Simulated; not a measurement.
# Monolayer Tl2S: surface electronic structure, part 4 of 5

Wanted: the bands by layer, the work function or ionisation potential, and valence spectra of monolayer Tl2S.

DFT, PBEsol, plane-wave PAW, default files, scalar-relativistic (the session's first sound run).

So far, gap on the k-mesh (eV): step 3 (relaxation) 1.68.

### 4. Layer-resolved bands, DOS and potential (continued)

The broadened DOS, unweighted empty DOS has structure finer than the step of the table below, so its rows give means over 0.5 eV, whole bins alone (the curve runs from -0.927 to 4.87 eV). Peaks (eV: height): 3.07: 7.63.

Table of broadened DOS, unweighted empty DOS by E, zero at the valence-band maximum; means over each step:

| E (eV) | broadened DOS, unweighted empty DOS (states/eV/cell) |
| --- | --- |
| 0.0 | 0 |
| 0.5 | 0.00419 |
| 1.0 | 0.172 |
| 1.5 | 1.32 |
| 2.0 | 3.23 |
| 2.5 | 4.63 |
| 3.0 | 7.29 |
| 3.5 | 6.47 |
| 4.0 | 6.99 |
| 4.5 | 7.13 |

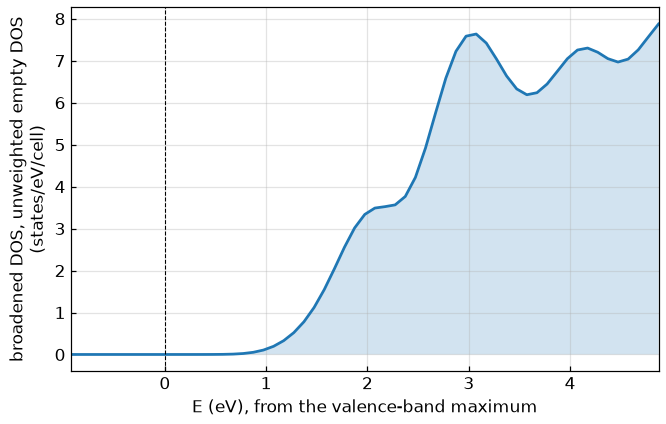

Broadened DOS, unweighted empty DOS, plotted against E.

Recipe: projected DOS times atomic cross section and asymmetry factor (unpolarised light, 60° from the beam), occupied states only, Fermi edge at 300 K, a Lorentzian width of 0.1 eV growing by 0.05 eV per eV of binding energy, and a resolution of 0.6 eV. Each atom is damped by exp[−depth/(λ cos θ)], θ = 60° from the normal, λ from the universal curve. Curves are cut 10 eV under the photon energy, above any shell that the free atom's threshold puts out of reach, or at the lower edge of the window: 9.1 eV at 21.2 eV, 14.1 eV at 150 eV, 14.1 eV at 1486.7 eV and 14.1 eV at 8047.8 eV. Matrix elements of the solid and inelastic losses aren't modelled, nor non-dipole terms, which matter above 3 keV.

How the area divides among the shells (%):

| shell | 21.2 eV | 150 eV | 1486.7 eV | 8047.8 eV |
| --- | --- | --- | --- | --- |
| Tl 6s | 10.6 | 2.4 | 2.2 | 6.5 |
| Tl 6p | 17.5 | 0.6 | 0.6 | 1.6 |
| Tl 5d | 0.0 | 66.9 | 93.1 | 89.5 |
| S 3s | 0.0 | 7.9 | 2.5 | 2.1 |
| S 3p | 72.0 | 22.2 | 1.6 | 0.3 |

Regions along c: top from 10.6 to 14.9 Å, middle from 8.6 to 9.8 Å, bottom from 3.4 to 7.8 Å. The top region's edge passes close to a layer, so the weights are only a guide.

States with weight above 0.08 nearest the zero at K of the zone, within the window kept, -6.4 to 6.0 eV (levels that the program groups as degenerate share a row):

| E (eV) | weight, total | weight, top | weight, middle | weight, bottom |
| --- | --- | --- | --- | --- |
| -1.60 | 1.00 | 0.24 | 0.33 | 0.21 |
| -1.54 | 1.00 | 0.19 | 0.32 | 0.22 |
| -1.52 | 1.00 | 0.19 | 0.32 | 0.21 |
| -1.00 | 1.00 | 0.06 | 0.64 | 0.03 |
| -0.99 | 1.00 | 0.07 | 0.54 | 0.10 |
| -0.98 | 1.00 | 0.09 | 0.52 | 0.11 |
| -0.61 | 1.00 | 0.20 | 0.26 | 0.25 |
| -0.45 | 1.00 | 0.23 | 0.28 | 0.19 |
| -0.41 | 1.00 | 0.22 | 0.28 | 0.20 |
| 2.66 | 1.00 | 0.29 | 0.22 | 0.27 |

States with weight above 0.08 nearest the zero at Γ of the zone, within the window kept, -6.4 to 6.0 eV (levels that the program groups as degenerate share a row):

| E (eV) | weight, total | weight, top | weight, middle | weight, bottom |
| --- | --- | --- | --- | --- |
| -2.16 | 1.00 | 0.13 | 0.23 | 0.16 |
| -2.12 | 1.00 | 0.17 | 0.26 | 0.17 |
| -1.38 | 2.00 | 0.46 | 0.68 | 0.34 |
| -1.16 | 2.00 | 0.38 | 0.54 | 0.60 |
| -0.17 | 2.00 | 0.21 | 1.20 | 0.12 |
| -0.15 | 1.00 | 0.24 | 0.24 | 0.24 |
| 2.35 | 1.00 | 0.23 | 0.25 | 0.27 |
| 2.63 | 1.00 | 0.44 | 0.10 | 0.30 |
| 2.66 | 1.00 | 0.30 | 0.11 | 0.45 |
| 2.86 | 2.00 | 1.10 | 0.28 | 0.29 |

States with weight above 0.08 nearest the zero at M of the zone, within the window kept, -6.4 to 6.0 eV (levels that the program groups as degenerate share a row):

| E (eV) | weight, total | weight, top | weight, middle | weight, bottom |
| --- | --- | --- | --- | --- |
| -2.59 | 1.00 | 0.16 | 0.28 | 0.17 |
| -1.44 | 1.00 | 0.09 | 0.55 | 0.06 |
| -1.41 | 1.00 | 0.10 | 0.49 | 0.10 |
| -1.27 | 1.00 | 0.21 | 0.43 | 0.17 |
| -1.20 | 1.00 | 0.11 | 0.54 | 0.11 |
| -1.07 | 1.00 | 0.11 | 0.42 | 0.22 |
| -0.33 | 1.00 | 0.15 | 0.28 | 0.25 |
| -0.15 | 1.00 | 0.24 | 0.27 | 0.14 |
| -0.08 | 1.00 | 0.28 | 0.29 | 0.28 |
| 1.38 | 1.00 | 0.33 | 0.10 | 0.35 |

The largest force component on a free atom is 0.033 eV/Å, a little over the usual target of 0.03 eV/Å.

### 5. With spin–orbit coupling

This step: DFT, PBEsol, plane-wave PAW, default files, with spin-orbit coupling.

Spin–orbit coupling splits and shifts levels of heavy atoms, so the bands are solved again with spinors.

Contents of input.yaml:

```yaml
crystal:
  lattice:
    - [6.7405651906, 0.0, 0.0]
    - [-3.3702825953, 5.8375006909, 0.0]
    - [0.0, 0.0, 18.3319344682]
  atoms:
    - { symbol: Tl, position: [0.9589906594, 0.6315257956, 0.5939230845] }
    - { symbol: Tl, position: [0.3684742044, 0.3274648638, 0.5939230845] }
    - { symbol: Tl, position: [0.6725351362, 0.0410093406, 0.5939230845] }
    - { symbol: S, position: [0.3333333333, 0.6666666667, 0.5146947124] }
    - { symbol: S, position: [0.0, 0.0, 0.509444622] }
    - { symbol: S, position: [0.6666666667, 0.3333333333, 0.4753301455] }
    - { symbol: Tl, position: [0.6612984806, 0.7047527274, 0.4057580789] }
    - { symbol: Tl, position: [0.2952472726, 0.9565457532, 0.4057580789] }
    - { symbol: Tl, position: [0.0434542468, 0.3387015194, 0.4057580789] }
kpoints:
  mp_grid: { grid: [6, 6, 1] }
  band_path:
    path:
      - [0.3333333333333, 0.3333333333333, 0.0]
      - [0.0, 0.0, 0.0]
      - [0.5, 0.0, 0.0]
      - [0.3333333333333, 0.3333333333333, 0.0]
    npoints: 20
scf:
  occupations: { method: fermi_dirac, width: 0.02 }
  n_extra_bands: 32
hamiltonian:
  xc: pbesol
  pseudopotentials: { kind: paw_fr }
output:
  forces: true
  write_potential: true
  volumetric_format: []
  fatbands: true
efield:
  axis: 3
  dipole_correction: true
magnetization:
  noncollinear: true
  spin_orbit: true
```

Launch:

```console
dft run input.yaml --threads 4 --pin off --max-ram 8192MiB --backend cpu --events-out ev --progress --plain --runs-dir out
```

Numbers of over 12 decimals in the logs are rounded to 6 here.

Log:

```text
[...]
non-collinear run that drives no moment, with spin-orbit: no starting moment large enough to seed its density (crystal.atoms[].spin), no starting occupations that ask for one, no magnetisation constraint and no magnetic field, so the semilocal B_xc is pinned to zero
Crystal: 9 atoms, lattice volume = 721.326 Å³
Basis set: ecut = 420 eV, 14113 PW (Γ), exchange–correlation on 96×96×250 points (8 copies of the dense FFT grid, shifted against one another)
Bands: 128, of which v1, the nominal top of the filled ones, is band 96 counted from 1 (95 counted from 0)
Symmetry: 3 space group operations + 3 with time reversal
[...]
k-points: 8 of 36 (time reversal used)
Projection manifold: j_resolved (fully-relativistic pseudo-atomic orbitals)
[...]
SCF iter   1: F=—  HF=-70642.370304 eV  |F-HF|=—  |Δ(HF+E_count)|=         —  Δρ=1.81e-2  dr2=7.96e0  dr2_m=0.00e0 (ungated)  ethr=3.10e-3  |M|=0.00e0 ∫|m|=0.00e0 μB  |m|>n=0.0e0 m-floor=0.0e0 τ_xc=0.0e0  β_m=0.30  p=-0.000 e·Å  D=-4.98e-9 V/Å  ΔV_dip=0.00 eV  dr2_dipole=8.18e-5  V_vac-E_F(+/−)=5.75/5.75 eV  ⟨swp⟩=6.2  Hψ=5097  notcnv=0  defer=69
[...]
spin=Noncollinear: Resta preconditioning applied to the charge; magnetization (m_x, m_y, m_z) channels mix plain (no charge-response kernel on spin).
SCF iter   2: F=—  HF=-70640.604788 eV  |F-HF|=—  |Δ(HF+E_count)|=    1.77e0  Δρ=8.41e-3  dr2=1.08e0  dr2_m=0.00e0 (ungated)  ethr=3.10e-3  |M|=0.00e0 ∫|m|=0.00e0 μB  |m|>n=0.0e0 m-floor=0.0e0 τ_xc=0.0e0  β_m=0.38  p=0.004 e·Å  D=1.06e-3 V/Å  ΔV_dip=-0.02 eV  dr2_dipole=9.39e-6  V_vac-E_F(+/−)=5.00/5.02 eV  ⟨swp⟩=2.0  Hψ=1366  notcnv=0  defer=218
[...]
SCF iter  10: F=-70640.360765 eV  HF=-70640.360765 eV  |F-HF|=1.17e-8  |Δ(HF+E_count)|=   1.61e-7  Δρ=1.88e-6  dr2=3.14e-8  dr2_m=0.00e0 (ungated)  ethr=1.04e-10  |M|=0.00e0 ∫|m|=0.00e0 μB  |m|>n=0.0e0 m-floor=0.0e0 τ_xc=0.0e0  p=0.011 e·Å  D=2.84e-3 V/Å  ΔV_dip=-0.05 eV  dr2_dipole=1.21e-10  V_vac-E_F(+/−)=4.22/4.27 eV  ⟨swp⟩=25.1  Hψ=10004  notcnv=0
SCF 1 converged in 10 iterations: F = -70640.360765 eV  dr2 = 3.14e-8
[...]
SCF converged after 10 iterations
Magnetization: |M| = 0.0000 μB,  M = (+0.0000, +0.0000, +0.0000) μB
Absolute magnetization: 0.0000 μB (∫|m|)
  site 0: m = (+0.0000, +0.0000, +0.0000) μB, |m| = 0.0000 μB  (R = 1.16 Å)
  site 1: m = (+0.0000, +0.0000, +0.0000) μB, |m| = 0.0000 μB  (R = 1.16 Å)
  site 2: m = (+0.0000, +0.0000, +0.0000) μB, |m| = 0.0000 μB  (R = 1.16 Å)
  site 3: m = (+0.0000, +0.0000, +0.0000) μB, |m| = 0.0000 μB  (R = 1.16 Å)
  site 4: m = (+0.0000, +0.0000, +0.0000) μB, |m| = 0.0000 μB  (R = 1.16 Å)
  site 5: m = (+0.0000, +0.0000, +0.0000) μB, |m| = 0.0000 μB  (R = 1.17 Å)
  site 6: m = (+0.0000, +0.0000, +0.0000) μB, |m| = 0.0000 μB  (R = 1.17 Å)
  site 7: m = (+0.0000, +0.0000, +0.0000) μB, |m| = 0.0000 μB  (R = 1.17 Å)
  site 8: m = (+0.0000, +0.0000, +0.0000) μB, |m| = 0.0000 μB  (R = 1.17 Å)
Free energy (F): -70640.360765 eV
[...]
Internal energy: -70640.360765 eV  (E = F + TS)
E sigma→0 (E₀):  -70640.360765 eV
Fermi energy:    -0.077228 eV
Dipole field:    D = 0.002828 V/Å  (p = 0.011272 e·Å, saw-weighted, corrected)
Work function:   Φ+ = 4.2162 eV   Φ− = 4.2681 eV
[...]
--- Forces (eV/Å), atoms counted from 1 ---
  atom   1  Tl     0.00182263    -0.00133534    -0.01577945
  atom   2  Tl     0.00024512     0.00224611    -0.01577945
  atom   3  Tl    -0.00206775    -0.00091077    -0.01577945
  atom   4  S      0.00000000    -0.00000000     0.00665008
  atom   5  S      0.00000000    -0.00000000     0.00334733
  atom   6  S     -0.00000000    -0.00000000    -0.00826473
  atom   7  Tl     0.00552271    -0.01294515     0.01518842
  atom   8  Tl     0.00844948     0.01125538     0.01518842
  atom   9  Tl    -0.01397219     0.00168977     0.01518842
  max |Σ_I F_I| component: 4.04e-5 eV/Å
--- Band table (eV; the first three rows and the last of 8) ---
  k-point 0: bands = [... 92 lower, -0.8718, -0.8718, -0.8135, -0.8135, 1.4930, 1.4930, 1.7848, 1.7848, ... 28 higher]
  k-point 1: bands = [... 92 lower, -1.0199, -1.0158, -0.8003, -0.7914, 1.2194, 1.2572, 1.2965, 1.3299, ... 28 higher]
  k-point 2: bands = [... 92 lower, -0.8751, -0.8735, -0.7505, -0.7370, 0.7996, 0.8111, 1.4570, 1.4722, ... 28 higher]
  k-point 7: bands = [... 92 lower, -1.1632, -1.1498, -1.1140, -1.0958, 1.6268, 1.6373, 1.6565, 1.7147, ... 28 higher]
```

The job ended after 14 min (4 threads of Arm Neoverse V2, shared host; peak memory 7.3 GiB; 57 min of CPU time).

This step gave:

| Item | Value |
| --- | --- |
| free energy | -70640.3608 eV |
| Fermi energy | -0.07723 eV |
| gap on the k-mesh | 1.230 eV |
| gap on the path | 1.220 eV |
| least direct gap on the path | 1.299 eV |
| valence top on path | 0.0093 eV |
| ionisation potential, upper face | 4.837 eV |
| upper vacuum level less the lowest empty level (Kohn–Sham affinity) | 3.608 eV |
| ionisation potential, lower face | 4.889 eV |

The electronic bands at the labelled points (eV, zero at the valence-band maximum; v1 is the highest filled band, c1 the lowest empty one):

| point | v4 | v3 | v2 | v1 | c1 | c2 | c3 | c4 |
| --- | --- | --- | --- | --- | --- | --- | --- | --- |
| K | -0.47 | -0.45 | -0.42 | -0.40 | 2.33 | 2.34 | 2.35 | 2.41 |
| Γ | -0.17 | -0.17 | -0.12 | -0.12 | 2.19 | 2.19 | 2.48 | 2.48 |
| M | -0.17 | -0.17 | -0.07 | -0.07 | 1.23 | 1.23 | 2.75 | 2.75 |
| K | -0.47 | -0.45 | -0.42 | -0.40 | 2.33 | 2.34 | 2.35 | 2.41 |

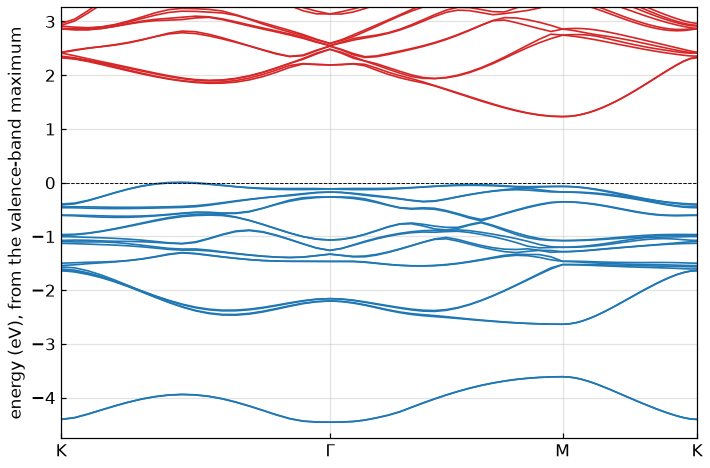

Electronic bands along the path; lines of filled and empty bands in two colours.

Side by side:

| quantity | this run | base run | difference |
| --- | --- | --- | --- |
| ionisation potential, upper face (eV) | 4.8372 | 4.7624 | 0.0748 |
| upper vacuum level less the lowest empty level (Kohn–Sham affinity) (eV) | 3.6076 | 3.3842 | 0.223 |
| gap on the k-mesh (eV) | 1.2296 | 1.3782 | -0.149 |

One result that differs is the gap on the k-mesh, 1.23 eV against 1.38 eV.

### 6. Maps in the surface zone

This step: DFT, PBEsol, plane-wave PAW, default files, scalar-relativistic.

Analysers record intensity over the zone at fixed energy, so the same weights are taken on a square grid of wave vectors.

input.yaml, the sections that differ from step 5:

```yaml
kpoints:
  mp_grid: { grid: [6, 6, 1] }
scf:
  occupations: { method: fermi_dirac, width: 0.02 }
  n_extra_bands: 16
hamiltonian:
  xc: pbesol
  pseudopotentials: { kind: paw }
output:
  forces: true
  write_potential: true
  volumetric_format: []
  eigenstates:
    kpoints:
      - [0.3230668, -0.2477747, 0.0]
      - [0.4076835, -0.2900831, 0.0]
      - [0.4923001, -0.3323914, 0.0]
      - [-0.4230832, -0.3746997, 0.0]
      - [-0.3384666, -0.417008, 0.0]
      - [-0.2538499, -0.4593164, 0.0]
      # [... 137 more points ...]
      - [-0.0846166, 0.0423083, 0.0]
      - [0.0, 0.0, 0.0]
    e_range: [-3.0, 1.5]
    unfold:
      supercell_matrix: [[1, 0, 0], [0, 1, 0], [0, 0, 1]]
      layers:
        axis: 3
        edges: [0.18756, 0.423151, 0.467111, 0.53257, 0.577577, 0.812121]
# crystal, efield: as in step 5
# magnetization: removed
```

Log:

```text
[...]
Crystal: 9 atoms, lattice volume = 721.326 Å³
Basis set: ecut = 420 eV, 14113 PW (Γ), exchange–correlation on 96×96×250 points (8 copies of the dense FFT grid, shifted against one another)
Bands: 64, of which v1, the nominal top of the filled ones, is band 48 counted from 1 (47 counted from 0)
Symmetry: 3 space group operations
[...]
k-points: 8 of 36 (time reversal used)
[...]
SCF iter   1: F=—  HF=-70430.947547 eV  |F-HF|=—  |Δ(HF+E_count)|=         —  Δρ=2.48e-3  dr2=7.56e-2  ethr=1.77e-3  p=0.007 e·Å  D=1.84e-3 V/Å  ΔV_dip=-0.03 eV  dr2_dipole=4.75e-5  V_vac-E_F(+/−)=3.97/4.00 eV  ⟨swp⟩=7.4  Hψ=2383  notcnv=0  defer=11
[...]
SCF iter   8: F=-70430.933622 eV  HF=-70430.933622 eV  |F-HF|=3.07e-8  |Δ(HF+E_count)|=   1.32e-6  Δρ=1.77e-6  dr2=2.96e-8  ethr=1.04e-10  p=0.011 e·Å  D=2.84e-3 V/Å  ΔV_dip=-0.05 eV  dr2_dipole=1.70e-11  V_vac-E_F(+/−)=4.06/4.12 eV  ⟨swp⟩=19.0  Hψ=4499  notcnv=0
SCF 1 converged in 8 iterations: F = -70430.933622 eV  dr2 = 2.96e-8
[...]
SCF converged after 8 iterations
Free energy (F): -70430.933622 eV
[...]
Internal energy: -70430.933622 eV  (E = F + TS)
E sigma→0 (E₀):  -70430.933622 eV
Fermi energy:    0.063544 eV
Dipole field:    D = 0.002847 V/Å  (p = 0.011350 e·Å, saw-weighted, corrected)
Work function:   Φ+ = 4.0646 eV   Φ− = 4.1168 eV
[...]
--- Forces (eV/Å), atoms counted from 1 ---
  atom   1  Tl    -0.00010271     0.00032332     0.03267445
  atom   2  Tl    -0.00022865    -0.00025061     0.03267445
  atom   3  Tl     0.00033136    -0.00007271     0.03267445
  atom   4  S      0.00000000     0.00000000     0.00011017
  atom   5  S      0.00000000    -0.00000000    -0.00121168
  atom   6  S     -0.00000000    -0.00000000    -0.00138851
  atom   7  Tl     0.00033889    -0.00197650    -0.03183505
  atom   8  Tl     0.00154225     0.00128174    -0.03183505
  atom   9  Tl    -0.00188114     0.00069476    -0.03183505
  max |Σ_I F_I| component: 2.82e-5 eV/Å
--- Band table (eV; the first three rows and the last of 8) ---
  k-point 0: bands = [... 44 lower, -1.7911, -0.7996, -0.7996, -0.7851, 1.7134, 1.9950, 2.0258, 2.2244, ... 12 higher]
  k-point 1: bands = [... 44 lower, -1.3679, -1.1028, -0.9176, -0.7312, 1.4402, 1.5232, 1.9260, 2.3445, ... 12 higher]
  k-point 2: bands = [... 44 lower, -1.3587, -1.2943, -0.8119, -0.6686, 1.0147, 1.6963, 2.4438, 2.6758, ... 12 higher]
  k-point 7: bands = [... 44 lower, -1.6186, -1.2453, -1.0880, -1.0406, 2.0248, 2.0645, 2.0704, 2.1578, ... 12 higher]
```

It took 3.3 min on 4 threads; peak memory 3.5 GiB; 13 min of CPU time.

This step gave:

* free energy: -70430.9336 eV
* Fermi energy: 0.06354 eV
* gap on the k-mesh: 1.378 eV
* ionisation potential, upper face: 4.762 eV
* upper vacuum level less the lowest empty level (Kohn–Sham affinity): 3.384 eV
* ionisation potential, lower face: 4.815 eV

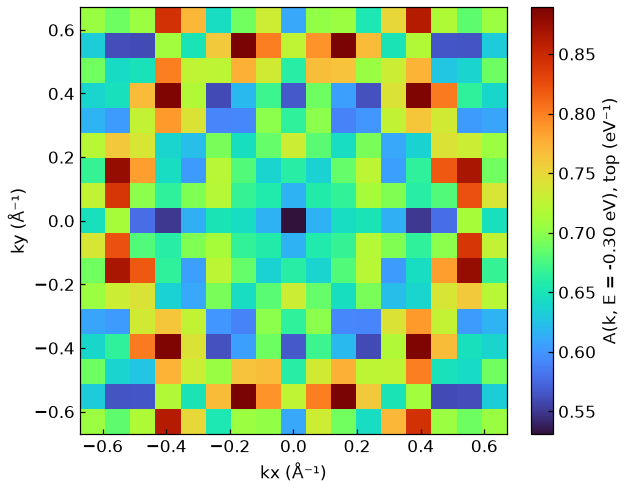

A(k, E = -0.30 eV), top over kx and ky. Zero: valence-band maximum; centre [0, 0, 0]; axes [1, 0, 0], [0, 1, 0].

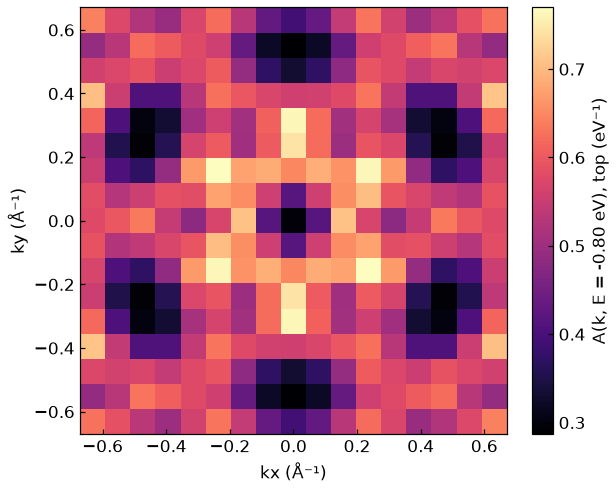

A(k, E = -0.80 eV), top over kx and ky. Zero: valence-band maximum; centre [0, 0, 0]; axes [1, 0, 0], [0, 1, 0].

Levels are drawn here with a half width of 0.2 eV, so heights of A(k,E) don't compare between steps with other widths.

In the map at -0.30 eV the intensity peaks 0.57 Å⁻¹ from the map's centre (the map runs past the first zone), and 100 % of the points pass 30 % of that peak; the grid step of 0.08 Å⁻¹ is coarse against sharp contours.

(Part 4 of 5 ends here.)

[Logs are printed without paths, hosts, clocks, repeated set-up lines and the standing remarks that a program may print on its own settings, such as how far it seeks lower states.]

[Hosts, paths, dates, database ids (printed as entryN), source tags and the programs' standing remarks are cut or masked in the printed files.]

[Maps of the electrostatic potential energy from the program leave out the sawtooth potential of an applied field or a dipole correction, so their vacuum need not be flat; work functions include it.]
